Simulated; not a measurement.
# Single-point calculation of SrTiO₃

- system: SrTiO₃ (I4/mcm, 10 atoms in the cell)
- method: DFT, PBE, plane waves, PAW, Ueff = 3 eV on Ti d, no spin polarisation

The structure derives from a Materials Project entry. Figures and captions count atoms from 1; the log counts them from 0 in places.

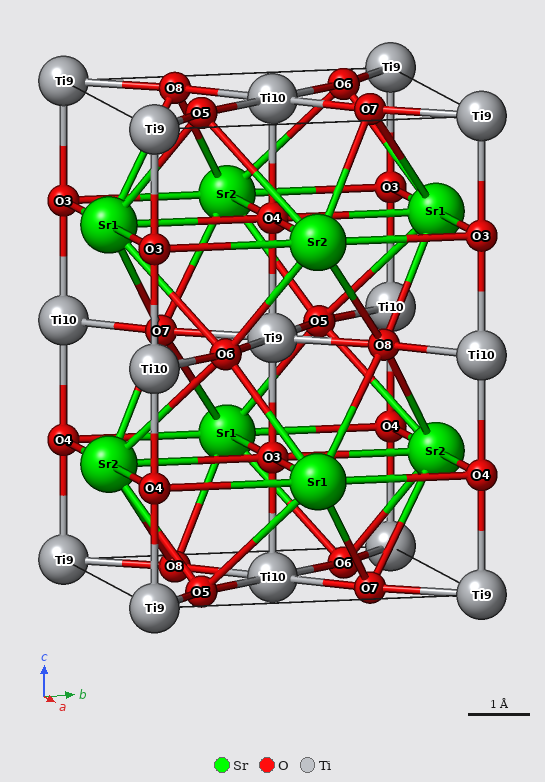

Figure 1. The structure (ball-and-stick view of the cell 2 times as large as that of the calculation, set on its symmetry axes, seen slightly off an axis; atoms are numbered from 1 in the order of the input). An atom can appear more than once, as a periodic image.

Key numbers:

```csv
quantity,value
outcome,converged
space group (tolerance 0.01 Å),I4/mcm (140)
electrons treated,80
free energy,−15503.7388 eV
Fermi energy,9.498 eV
gap on the k-point mesh,2.35 eV
pressure,−0.79 GPa
largest force (length of the vector),0.026 eV/Å
hardware,"8 threads of Arm Neoverse V1, 24 GiB of memory available, shared host"
wall time,2.5 s (CPU time 18 s)
peak memory,0.74 GiB
```

Settings chosen away from the usual ones: kpoints.mp_grid.shift set to [0.5, 0.5, 0.5]; scf.occupations.width removed; scf.occupations.method set to tetrahedron (from gaussian); hamiltonian.hubbard set to {"sites": [{"species": "Ti", "l": "d", "u_eff": 3.0}], "double_counting": "fll"}.

The input:
```yaml
crystal:
  lattice:
    - [-2.7831851558, 2.7831851558, 3.968185429]
    - [2.7831851558, -2.7831851558, 3.968185429]
    - [2.7831851558, 2.7831851558, -3.968185429]
  atoms:
    - { symbol: Sr, position: [0.75, 0.25, 0.5] }
    - { symbol: Sr, position: [0.25, 0.75, 0.5] }
    - { symbol: O, position: [0.75, 0.75, 0.0] }
    - { symbol: O, position: [0.25, 0.25, 0.0] }
    - { symbol: O, position: [0.2209689136, 0.7209689136, 0.9419378271] }
    - { symbol: O, position: [0.7790310864, 0.2790310864, 0.0580621729] }
    - { symbol: O, position: [0.7209689136, 0.7790310864, 0.5] }
    - { symbol: O, position: [0.2790310864, 0.2209689136, 0.5] }
    - { symbol: Ti, position: [0.0, 0.0, 0.0] }
    - { symbol: Ti, position: [0.5, 0.5, 0.0] }
basis:
  ecutwfc: 420
kpoints:
  mp_grid: { grid: [6, 6, 6], shift: [0.5, 0.5, 0.5] }
hamiltonian:
  xc: pbe
  hubbard: { sites: [{ species: Ti, l: d, u_eff: 3.0 }], double_counting: fll }
scf:
  occupations: { method: tetrahedron }
output:
  forces: true
  eigenvalues: true
  stress: true
```

Launch command:
```bash
dft run input.yaml --threads 8 --pin off --max-ram 14336MiB --backend cpu --events-out ev --progress --plain --runs-dir out
```

Output:
```
Warning: output.forces, output.stress, relax.cell or npt_langevin: where a Kohn–Sham band that disperses or a degenerate level is filled in part under the method tetrahedron, the forces or the stress that this run publishes need not agree with its energy (scf.occupations.method in the input reference, under Limitations); prefer a smearing scheme for the forces or the stress
Sr: projections on atomic orbitals take those of the free atom [Ar 3d10] 4s2 4p6 5s2, of charge +0.00 (hamiltonian.pseudopotentials.projection_atoms); the dataset's partial waves leave at most 2.8e-6 of an orbital's norm unspanned inside its sphere
O: projections on atomic orbitals take those of the free atom [He] 2s2 2p4, of charge +0.00 (hamiltonian.pseudopotentials.projection_atoms); the dataset's partial waves leave at most 1.9e-8 of an orbital's norm unspanned inside its sphere
Ti: projections on atomic orbitals take those of the free atom [Ne] 3s2 3p6 3d2 4s2, of charge +0.00 (hamiltonian.pseudopotentials.projection_atoms); the dataset's partial waves leave at most 4.1e-7 of an orbital's norm unspanned inside its sphere
Engine: dft, aarch64-unknown-linux-gnu
Pseudopotentials: kind: paw
Pseudopotential: Sr, paw, valence charge 10, recommended cutoff 420 eV (normal), Sr.paw
Pseudopotential: O, paw, valence charge 6, recommended cutoff 420 eV (normal), O.paw
Pseudopotential: Ti, paw, valence charge 12, recommended cutoff 420 eV (normal), Ti.paw
Functional definition: PBE
  parameter kappa = 0.804
  parameter beta = 0.06672455060314922
  exchange = pbe_x(kappa = kappa, mu = beta*pi^2/3)
  correlation = pbe_c(beta = beta)
Crystal: 10 atoms, lattice volume = 122.952 Å³
Basis set: ecut = 420 eV, 2421 PW (Γ), exchange–correlation on 80×80×80 points (8 copies of the dense FFT grid, shifted against one another)
Bands: 50, of which v1, the nominal top of the filled ones, is band 40 counted from 1 (39 counted from 0)
Symmetry: 16 space group operations
Space group: I4/mcm (ITA 140), of the structure as read, at distance tolerance 5.0e-5 Å
k-points: 28 of 216
Non-local potential: Sr, projectors of the file, l = 0: 3, l = 1: 2, l = 2: 2
Non-local potential: O, projectors of the file, l = 0: 2, l = 1: 2, l = 2: 1
Non-local potential: Ti, projectors of the file, l = 0: 3, l = 1: 2, l = 2: 3, l = 3: 1
PAW form: soft (Blöchl's): semilocal exchange-correlation on the pseudo side does not see the compensation charge
PAW one-centre angular grid: Sr, 110 points (default); XC on 64 Gauss nodes
PAW one-centre angular grid: O, 110 points (default); XC on 64 Gauss nodes
PAW one-centre angular grid: Ti, 590 points (default); XC on 64 Gauss nodes
Initial density: superposition of atomic densities (chi_scale 0.1, normalization cell, long waves of neutral atoms under a Hubbard term (reshape's long-wave potential 0.00 eV rms, cloud 2.61 Å wide))
Initial wavefunctions: pseudopotential atomic-orbital guess
Functional: x = pbe(κ = 0.804, μ = 0.2195149727645171), c = pbe(β = 0.06672455060314922)
SCF iter   1: F=—  HF=-15504.644989 eV  |F-HF|=—  |Δ(HF+E_count)|=         —  Δρ=5.91e-2  dr2=5.25e0  ethr=3.10e-3  ⟨swp⟩=8.1  Hψ=6629  notcnv=0  defer=3
preconditioner: auto → Resta (q_TF=auto, 2.540 Å⁻¹)  ε∞=4.9  [insulator: Δε(μ)=3.259 eV  Ē_g=13.059 eV  n_scr=26 (ndim 8)  ℏωp=25.9 eV  f_vac=0.000  ε∞_Penn≈4.9]
SCF iter   2: F=—  HF=-15503.817237 eV  |F-HF|=—  |Δ(HF+E_count)|=   8.28e-1  Δρ=3.38e-2  dr2=1.06e0  ethr=3.10e-3  ⟨swp⟩=3.2  Hψ=3019  notcnv=0  defer=73
SCF iter   3: F=—  HF=-15503.727741 eV  |F-HF|=—  |Δ(HF+E_count)|=   8.95e-2  Δρ=1.58e-2  dr2=3.52e-1  ethr=1.33e-3  ⟨swp⟩=2.4  Hψ=2228  notcnv=0  defer=73
SCF iter   4: F=—  HF=-15503.728885 eV  |F-HF|=—  |Δ(HF+E_count)|=   1.14e-3  Δρ=5.93e-3  dr2=3.14e-2  ethr=4.40e-4  ⟨swp⟩=2.6  Hψ=2501  notcnv=0  defer=73
SCF iter   5: F=—  HF=-15503.737585 eV  |F-HF|=—  |Δ(HF+E_count)|=   8.70e-3  Δρ=1.63e-3  dr2=2.68e-3  ethr=3.92e-5  ⟨swp⟩=3.1  Hψ=2276  notcnv=0  defer=67
SCF iter   6: F=—  HF=-15503.738765 eV  |F-HF|=—  |Δ(HF+E_count)|=   1.18e-3  Δρ=6.04e-4  dr2=3.80e-4  ethr=3.35e-6  ⟨swp⟩=2.1  Hψ=2366  notcnv=0  defer=67
SCF iter   7: F=—  HF=-15503.738797 eV  |F-HF|=—  |Δ(HF+E_count)|=   3.15e-5  Δρ=2.45e-4  dr2=6.02e-5  ethr=4.75e-7  ⟨swp⟩=2.3  Hψ=2376  notcnv=0  defer=67
SCF iter   8: F=—  HF=-15503.738814 eV  |F-HF|=—  |Δ(HF+E_count)|=   1.72e-5  Δρ=6.13e-5  dr2=5.06e-6  ethr=7.53e-8  ⟨swp⟩=2.1  Hψ=2216  notcnv=0  defer=67
SCF iter   9: F=—  HF=-15503.738818 eV  |F-HF|=—  |Δ(HF+E_count)|=   3.49e-6  Δρ=1.46e-5  dr2=2.84e-7  ethr=6.32e-9  ⟨swp⟩=3.0  Hψ=2422  notcnv=0  defer=67
SCF iter  10: F=-15503.738818 eV  HF=-15503.738818 eV  |F-HF|=6.44e-10  |Δ(HF+E_count)|=   7.12e-8  Δρ=3.23e-6  dr2=1.17e-8  ethr=1.25e-10  ⟨swp⟩=11.0  Hψ=6503  notcnv=0
SCF 1 converged in 10 iterations: F = -15503.738818 eV  dr2 = 1.17e-8
  greatest PAW one-centre occupation: 0.999 electrons in one spin orbital (limit 2), on the Ti atom at site 9 (counted from 0), in its partial waves of l = 0
```

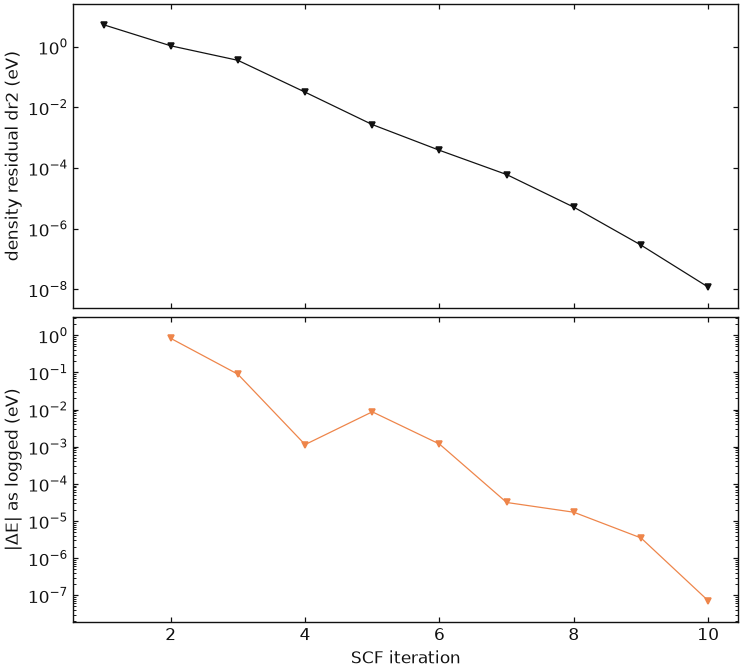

Figure 2. Convergence of the self-consistent field: density residual dr2 and size of the energy change against the SCF iteration. The residual falls at every step.

```
SCF converged after 10 iterations
Stability not checked: this state was not tested for a lower state beside it, because cold or Methfessel-Paxton smearing, or corrected tetrahedra, fill the levels in a way that the test cannot read (fill_not_monotonic; see scf.lower_state_search)
Free energy (F): -15503.738818 eV
Harris-Foulkes:  -15503.738818 eV  (|F-HF|=6.44e-10)
Internal energy: -15503.738818 eV  (E = F + TS)
E sigma→0 (E₀):  -15503.738818 eV
Fermi energy:    9.498013 eV
--- Per-component energies (eV) ---
  E_band       = -449.690848
  E_kinetic    = 2089.361176
  E_local      = -4814.833239  (includes V_loc(G=0)·N_el)
  E_nonlocal   = 693.553134
  E_hartree    = 1673.575668
  E_xc         = -991.920239
  E_vxc        = -1143.035096  (∫ρ·V_xc dr)
  E_hubbard    = 5.109460  (on-site DFT+U / exact-exchange correction)
  E_vhub       = 3.520151  (the Hubbard potential's part of the band-sum identity)
  E_paw        = -8425.289014  (= ΣΔE_a)
  E_vpaw       = -625.419474  (= ΣTr[D̂ρ^β])
  E_aug_tail   = 0.015044  (compensation charges beyond the density's cutoff)
  E_ewald      = -5733.310809
  E_smearing   = -0.000000  (= −TS)
  E_closure    = 0.000000  (closes the sum)
  Σ components = -15503.738818   (vs F -15503.738818, Δ=0.00e0)
--- Forces (eV/Å), atoms counted from 1 ---
  atom   1  Sr     0.00000000     0.00000000     0.00000000
  atom   2  Sr     0.00000000     0.00000000     0.00000000
  atom   3  O      0.00000000     0.00000000     0.00000000
  atom   4  O     -0.00000000     0.00000000     0.00000000
  atom   5  O      0.01830653     0.01830653     0.00000000
  atom   6  O     -0.01830653    -0.01830653     0.00000000
  atom   7  O     -0.01830653     0.01830653    -0.00000000
  atom   8  O      0.01830653    -0.01830653     0.00000000
  atom   9  Ti    -0.00000000     0.00000000     0.00000000
  atom  10  Ti    -0.00000000    -0.00000000     0.00000000
  max |Σ_I F_I| component: 1.39e-17 eV/Å
--- Stress (GPa, compression-positive) ---
       -0.782272       0.000000      -0.000000
        0.000000      -0.782272       0.000000
        0.000000      -0.000000      -0.791401
  P = ⅓ Tr σ = -0.7853 GPa (-7.853 kbar)
--- Band table (eV; the first three rows and the last of 28) ---
  k-point 0: bands = ["-47.7660", "-47.7637", "-24.0052", "-24.0051", "-23.9911", "-23.9712", "-23.9655", "-23.9549", "-23.0421", "-22.9999", "-7.6873", "-6.8485", "-6.7624", "-6.6917", "-6.5781", "-6.5317", "-5.2084", "-5.1031", "-4.9930", "-4.9780", "-4.8937", "-4.8511", "5.1632", "5.6630", "5.9620", "6.0028", "6.2792", "6.3857", "6.4323", "6.7145", "6.8071", "7.9191", "8.2077", "8.4109", "8.5308", "8.9196", "9.0089", "9.2092", "9.2121", "9.4763", "11.9575", "12.2951", "12.3142", "13.4823", "13.6739", "13.8188", "13.8748", "14.3039", "15.5631", "15.9649"]
  k-point 1: bands = ["-47.7652", "-47.7640", "-24.0070", "-24.0064", "-24.0016", "-23.9646", "-23.9642", "-23.9538", "-23.0273", "-23.0044", "-7.7594", "-7.0515", "-6.9159", "-6.7086", "-6.6445", "-6.5872", "-5.0603", "-4.9841", "-4.9724", "-4.8076", "-4.6697", "-4.6251", "5.1860", "5.6109", "5.6522", "5.7108", "6.6756", "6.6952", "6.7469", "6.7783", "7.1494", "7.2252", "7.7559", "7.7758", "8.1393", "8.5641", "8.6553", "8.7748", "8.8307", "9.4659", "12.0056", "13.0171", "13.0278", "13.3360", "13.3948", "13.7431", "13.8179", "15.2313", "15.2417", "16.4686"]
  k-point 2: bands = ["-47.7646", "-47.7640", "-24.0170", "-24.0077", "-24.0071", "-23.9635", "-23.9532", "-23.9514", "-23.0201", "-23.0067", "-7.8168", "-7.1761", "-6.9657", "-6.7957", "-6.6191", "-6.5264", "-4.9741", "-4.9723", "-4.9614", "-4.6886", "-4.5728", "-4.5312", "5.1738", "5.3622", "5.4140", "5.6456", "6.7155", "6.8090", "6.8430", "7.0194", "7.1866", "7.5263", "7.5392", "7.8541", "7.8953", "8.0985", "8.2719", "8.6904", "8.7613", "9.4562", "12.0301", "13.2556", "13.2851", "13.3115", "13.3461", "13.7170", "13.8042", "14.4978", "15.6548", "16.9618"]
  k-point 27: bands = ["-47.7647", "-47.7640", "-24.0199", "-24.0044", "-24.0033", "-23.9582", "-23.9569", "-23.9568", "-23.0196", "-23.0078", "-7.8279", "-7.2291", "-6.8813", "-6.7118", "-6.6192", "-6.5534", "-5.0397", "-4.9597", "-4.9499", "-4.7199", "-4.6929", "-4.4522", "5.2884", "5.3770", "5.4881", "5.6874", "6.7061", "6.7332", "6.7782", "6.9408", "7.1093", "7.1883", "7.8909", "7.9681", "8.0456", "8.1410", "8.2294", "8.5963", "8.8014", "9.3953", "12.1722", "13.1984", "13.2187", "13.4397", "13.4405", "13.4575", "14.0220", "14.3569", "15.7589", "16.8184"]
Occupation matrices written to [file]
```

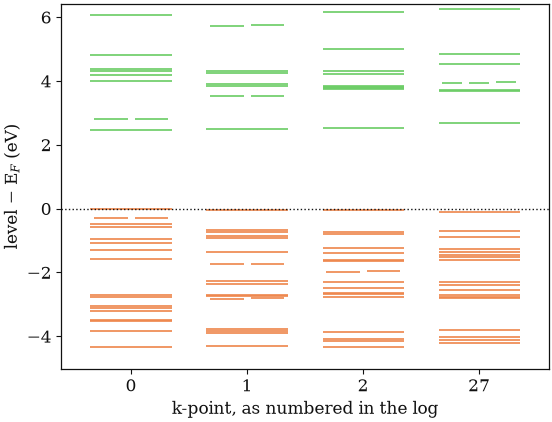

Figure 3. Kohn–Sham levels near the Fermi level (dotted) at the few k-points that the log prints; levels within 0.02 eV of each other stand side by side. Among these points the highest filled and lowest empty levels are 2.48 eV apart; the gap on the full mesh, 2.35 eV, has an edge at a point that isn't printed.
